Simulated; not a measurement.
**C₂H₃N: a spread of methods and bases**

Aim: run C₂H₃N under a spread of inputs, and see what each costs and gives.

Method: the settings change from run to run; program: unnamed code, Gaussian basis.

1 further run of the same task is left out (it didn't finish).

**1. The geometry**

The structure was relaxed beforehand with PBE0-D4 in a triple-zeta def2 set.

SMILES `C1=NC1`, 6 atoms, charge 0, spin multiplicity 1.

Atoms are counted from 1 here; the program's logs count them from 0.

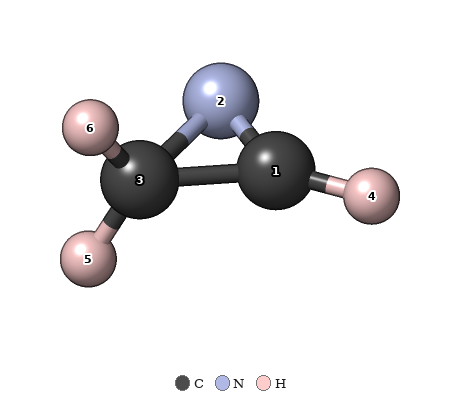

The geometry (carbon dark grey, nitrogen light blue, hydrogen pink); atoms are numbered from 1 in the order of the file.

**2. B3LYP5/def2-TZVPP**

Set apart from the defaults: charge +1, multiplicity 2, a grid of angular degree 23, relativity set to none, high accuracy.

The input, in.yaml:

```yaml
crystal:
  periodic: [false, false, false]
  atoms:
    - {symbol: C, position_ang: [-0.549326, -0.540537, -0.302208]}
    - {symbol: N, position_ang: [0.387364, -1.059539, 0.333681]}
    - {symbol: C, position_ang: [0.374269, 0.459184, 0.174806]}
    - {symbol: H, position_ang: [-1.444628, -0.840926, -0.830995]}
    - {symbol: H, position_ang: [1.122891, 0.881685, -0.489088]}
    - {symbol: H, position_ang: [0.151528, 1.036233, 1.067605]}
basis:
  gaussian: {orbitals: def2-TZVPP, final_grid: {core_spheres: 8, valence_spheres: 7, degree: 23}}
total_charge: 1
magnetization: {spin_polarized: true, initial_magnetization: 1}
hamiltonian: {xc: {name: B3LYP5}, pseudopotentials: {relativity: none}}
accuracy: high
```

The run is started by

```
$ dft run in.yaml --threads 2 --pin off --events-out ev --progress --plain --max-ram 4352MiB
```

The log of the run:

```text
Functional definition: B3LYP5
  name "B3LYP5"
  cite "Stephens, Devlin, Chabalowski & Frisch, J. Phys. Chem. 98, 11623 (1994) doi:10.1021/j100096a001"
  cite "Becke, Phys. Rev. A 38, 3098 (1988) doi:10.1103/PhysRevA.38.3098"
  cite "Lee, Yang & Parr, Phys. Rev. B 37, 785 (1988) doi:10.1103/PhysRevB.37.785"
  cite "Vosko, Wilk & Nusair, Can. J. Phys. 58, 1200 (1980) doi:10.1139/p80-159"
  parameter a0 = 0.2
  parameter ax = 0.72
  parameter ac = 0.81
  exchange = (1 - a0 - ax)*slater_x + ax*b88_x + a0*exact_x
  correlation = (1 - ac)*vwn5_c + ac*lyp_c
2323 factors; integrals over basis functions are off by at most 3.3e-9 eV
mean field evaluation 1: about -3591.8598 eV, gradient 4.1e1 eV
mean field evaluation 2: about -3589.3202 eV, gradient 4.7e1 eV
mean field evaluation 4: about -3599.0759 eV, gradient 3.5e0 eV
mean field evaluation 8: about -3599.1595 eV, gradient 8.7e-2 eV
mean field evaluation 16: about -3599.1597 eV, gradient 9.1e-5 eV
mean field evaluation 32: about -3599.1597 eV, gradient 4.7e-8 eV
mean field -3599.15970940 eV, -132.2666797222 hartree, gradient 4.7e-8 eV, S^2 0.759049; 2 other end points of the search recorded, 0 dependent functions left out
reference -3599.15973656 eV, -132.2666807206 hartree; 11, 10 occupied and 124, 125 virtual orbitals, 2323 factors
Total energy: -3599.15973656 eV, -132.2666807206 hartree
```

Wall time 5.5 s (2 threads of Arm Neoverse V1, shared host); peak memory 0.47 GiB.

⟨S²⟩ 0.759.

**3. revPBE0/6-31G***

This run has multiplicity 3, high accuracy.

in.yaml, as its differences from that of step 2:

```diff
@@ -10,6 +10,5 @@
 basis:
-  gaussian: {orbitals: def2-TZVPP, final_grid: {core_spheres: 8, valence_spheres: 7, degree: 23}}
-total_charge: 1
-magnetization: {spin_polarized: true, initial_magnetization: 1}
-hamiltonian: {xc: {name: B3LYP5}, pseudopotentials: {relativity: none}}
+  gaussian: {orbitals: "6-31G*"}
+magnetization: {spin_polarized: true, initial_magnetization: 2}
+hamiltonian: {xc: {name: revPBE0}}
 accuracy: high
```

The command is unchanged.

The log of the run:

```text
Functional definition: revPBE0
  name "revPBE0"
  cite "Zhang & Yang, Phys. Rev. Lett. 80, 890 (1998) doi:10.1103/PhysRevLett.80.890"
  cite "Adamo & Barone, J. Chem. Phys. 110, 6158 (1999) doi:10.1063/1.478522"
  cite "Perdew, Burke & Ernzerhof, Phys. Rev. Lett. 77, 3865 (1996) doi:10.1103/PhysRevLett.77.3865"
  parameter a = 0.25
  parameter kappa = 1.245
  parameter beta = 0.06672455060314922
  exchange = (1 - a)*pbe_x(kappa = kappa, mu = beta*pi^2/3) + a*exact_x
  correlation = pbe_c(beta = beta)
1172 factors; integrals over basis functions are off by at most 2.9e-9 eV
mean field evaluation 1: about -3601.4221 eV, gradient 2.3e1 eV
mean field evaluation 2: about -3600.8810 eV, gradient 2.6e1 eV
mean field evaluation 4: about -3603.9976 eV, gradient 1.9e0 eV
mean field evaluation 8: about -3604.1259 eV, gradient 2.4e-1 eV
mean field evaluation 16: about -3604.1265 eV, gradient 1.1e-3 eV
mean field evaluation 32: about -3604.1344 eV, gradient 4.2e-3 eV
mean field -3604.13441288 eV, -132.4494967033 hartree, gradient 2.1e-8 eV, S^2 2.010176; 2 other end points of the search recorded, 0 dependent functions left out
reference -3604.13441452 eV, -132.4494967634 hartree; 12, 10 occupied and 39, 41 virtual orbitals, 1172 factors
Total energy: -3604.13441452 eV, -132.4494967634 hartree
```

It took 13 s on 2 threads of Arm Neoverse V1, shared host.

⟨S²⟩ 2.010.

**4. wPBEh/def2-mTZVP**

This run has unrestricted orbitals.

in.yaml, as its differences from that of step 3:

```diff
@@ -10,5 +10,4 @@
 basis:
-  gaussian: {orbitals: "6-31G*"}
-magnetization: {spin_polarized: true, initial_magnetization: 2}
-hamiltonian: {xc: {name: revPBE0}}
-accuracy: high
+  gaussian: {orbitals: def2-mTZVP}
+magnetization: {spin_polarized: true, initial_magnetization: 0}
+hamiltonian: {xc: {name: wPBEh}}
```

Same command.

The log of the run:

```text
Functional definition: wPBEh
  name "wPBEh"
  cite "Heyd, Scuseria & Ernzerhof, J. Chem. Phys. 118, 8207 (2003) doi:10.1063/1.1564060"
  cite "Krukau, Vydrov, Izmaylov & Scuseria, J. Chem. Phys. 125, 224106 (2006) doi:10.1063/1.2404663"
  cite "Heyd & Scuseria, J. Chem. Phys. 120, 7274 (2004) doi:10.1063/1.1668634"
  cite "Ernzerhof & Perdew, J. Chem. Phys. 109, 3313 (1998) doi:10.1063/1.476928"
  cite "Perdew, Burke & Ernzerhof, Phys. Rev. Lett. 77, 3865 (1996) doi:10.1103/PhysRevLett.77.3865"
  parent pbe
  parameter a = 0.25
  parameter omega = 0.11/bohr
  exchange = wpbe_x - a*pbe_x_sr(omega) + a*exact_x_sr(omega)
  correlation = pbe_c
638 factors; their error is unknown
70 factors; integrals over basis functions are off by at most 3.9e-7 eV
mean field evaluation 1: about -3602.8960 eV, gradient 3.1e1 eV
mean field evaluation 2: about -3599.8706 eV, gradient 4.0e1 eV
mean field evaluation 4: about -3607.4182 eV, gradient 2.5e0 eV
mean field evaluation 8: about -3607.4471 eV, gradient 2.3e-2 eV
mean field -3607.43451114 eV, -132.5707730775 hartree, gradient 6.4e-5 eV, S^2 0.000000; 0 other end points of the search recorded, 0 dependent functions left out
reference -3607.43454183 eV, -132.5707742054 hartree; 11, 11 occupied and 55, 55 virtual orbitals, 638 factors
Total energy: -3607.43454183 eV, -132.5707742054 hartree
```

Run time: 1.4 s. Hardware: 2 threads of Arm Neoverse V1, shared host.

⟨S²⟩ 0.000.

**5. PBE0-DH/def2-SVP**

Options: a grid of angular degree 23, high accuracy.

in.yaml, as its differences from that of step 4:

```diff
@@ -10,4 +10,5 @@
 basis:
-  gaussian: {orbitals: def2-mTZVP}
-magnetization: {spin_polarized: true, initial_magnetization: 0}
-hamiltonian: {xc: {name: wPBEh}}
+  gaussian: {orbitals: def2-SVP, final_grid: {core_spheres: 8, valence_spheres: 7, degree: 23}}
+hamiltonian: {xc: {name: PBE0-DH}}
+accuracy: high
+output: {forces: true}
```

The command is unchanged.

The log of the run:

```text
Functional definition: PBE0-DH
  name "PBE0-DH"
  cite "Brémond & Adamo, J. Chem. Phys. 135, 024106 (2011) doi:10.1063/1.3604569"
  cite "Perdew, Burke & Ernzerhof, Phys. Rev. Lett. 77, 3865 (1996) doi:10.1103/PhysRevLett.77.3865"
  parameter a = 1/2
  parameter c = 1/8
  exchange = (1 - a)*pbe_x + a*exact_x
  correlation = (1 - c)*pbe_c + c*(mp2_os + mp2_ss)
1351 factors; integrals over basis functions are off by at most 3.2e-9 eV
mean field evaluation 1: about -3599.4184 eV, gradient 2.7e1 eV
mean field evaluation 2: about -3599.4189 eV, gradient 2.7e1 eV
mean field evaluation 4: about -3601.1531 eV, gradient 5.9e0 eV
mean field evaluation 8: about -3601.2269 eV, gradient 1.2e-1 eV
mean field evaluation 16: about -3601.2270 eV, gradient 1.4e-6 eV
mean field -3601.22699142 eV, -132.3426509355 hartree, gradient 5.3e-8 eV, S^2 0.000000; 0 other end points of the search recorded, 0 dependent functions left out
3 core orbitals not correlated: weight in the atoms' cores, before any rotation towards them, 1.000 or more for the frozen orbitals, at most 0.000 for the correlated occupied ones
reference -3601.22699200 eV, -132.3426509568 hartree; 8, 8 occupied and 46, 46 virtual orbitals, 1351 factors
second order -14.61750755 eV of doubles, -0.00000000 eV of singles
the calculation of the forces begins
Total energy: -3603.05418045 eV, -132.4097988936 hartree
Atom 0 at    -0.549326    -0.540537    -0.302208 Å, force     0.097277     0.101277     0.050200 eV/Å
Atom 1 at     0.387364    -1.059539     0.333681 Å, force     0.096964     0.233773     0.037756 eV/Å
Atom 2 at     0.374269     0.459184     0.174806 Å, force    -0.132580    -0.505188    -0.032770 eV/Å
Atom 3 at    -1.444628    -0.840926    -0.830995 Å, force    -0.202939    -0.065150    -0.120144 eV/Å
Atom 4 at     1.122891     0.881685    -0.489088 Å, force     0.167556     0.102275    -0.123303 eV/Å
Atom 5 at     0.151528     1.036233     1.067605 Å, force    -0.026277     0.133014     0.188260 eV/Å
Dipole moment:    -0.302473     0.262996    -0.214811 e Å
```

It took 1.7 s on 2 threads of Arm Neoverse V1, shared host.

Largest force 0.523 eV/Å, dipole 2.18 D.

**6. revPBE/ANO-RCC-VTZP**

Options: D4 dispersion.

in.yaml, as its differences from that of step 5:

```diff
@@ -10,5 +10,4 @@
 basis:
-  gaussian: {orbitals: def2-SVP, final_grid: {core_spheres: 8, valence_spheres: 7, degree: 23}}
-hamiltonian: {xc: {name: PBE0-DH}}
-accuracy: high
+  gaussian: {orbitals: ANO-RCC-VTZP}
+hamiltonian: {xc: {name: revPBE}, dispersion: d4}
 output: {forces: true}
```

The command is unchanged.

The log of the run:

```text
Functional definition: revPBE
  name "revPBE"
  cite "Zhang & Yang, Phys. Rev. Lett. 80, 890 (1998) doi:10.1103/PhysRevLett.80.890"
  cite "Perdew, Burke & Ernzerhof, Phys. Rev. Lett. 77, 3865 (1996) doi:10.1103/PhysRevLett.77.3865"
  parameter kappa = 1.245
  parameter beta = 0.06672455060314922
  exchange = pbe_x(kappa = kappa, mu = beta*pi^2/3)
  correlation = pbe_c(beta = beta)
824 factors; their error is unknown
mean field evaluation 1: about -3606.6965 eV, gradient 5.1e1 eV
mean field evaluation 2: about -3597.4244 eV, gradient 7.9e1 eV
mean field evaluation 4: about -3612.6533 eV, gradient 8.1e0 eV
mean field evaluation 8: about -3612.7542 eV, gradient 3.3e-1 eV
mean field evaluation 16: about -3612.7544 eV, gradient 2.6e-5 eV
mean field -3612.75443270 eV, -132.7662765888 hartree, gradient 2.6e-5 eV, S^2 0.000000; 0 other end points of the search recorded, 0 dependent functions left out
the calculation of the forces begins
reference -3612.75448828 eV, -132.7662786314 hartree; 11, 11 occupied and 121, 121 virtual orbitals, 824 factors
Total energy: -3613.02509811 eV, -132.7762233590 hartree
Relativity: scalar
Atom 0 at    -0.549326    -0.540537    -0.302208 Å, force    -0.968992     0.283157    -0.633035 eV/Å
Atom 1 at     0.387364    -1.059539     0.333681 Å, force     0.906191    -1.113544     0.676283 eV/Å
Atom 2 at     0.374269     0.459184     0.174806 Å, force     0.128235     0.660323     0.014302 eV/Å
Atom 3 at    -1.444628    -0.840926    -0.830995 Å, force    -0.194646    -0.067943    -0.114699 eV/Å
Atom 4 at     1.122891     0.881685    -0.489088 Å, force     0.166361     0.102862    -0.134927 eV/Å
Atom 5 at     0.151528     1.036233     1.067605 Å, force    -0.037149     0.135146     0.192075 eV/Å
Dipole moment:    -0.283486     0.241393    -0.200820 e Å
```

It took 2.5 s on 2 threads of Arm Neoverse V1, shared host.

Largest force 1.587 eV/Å, dipole 2.03 D.

[end of part 1 of 2]
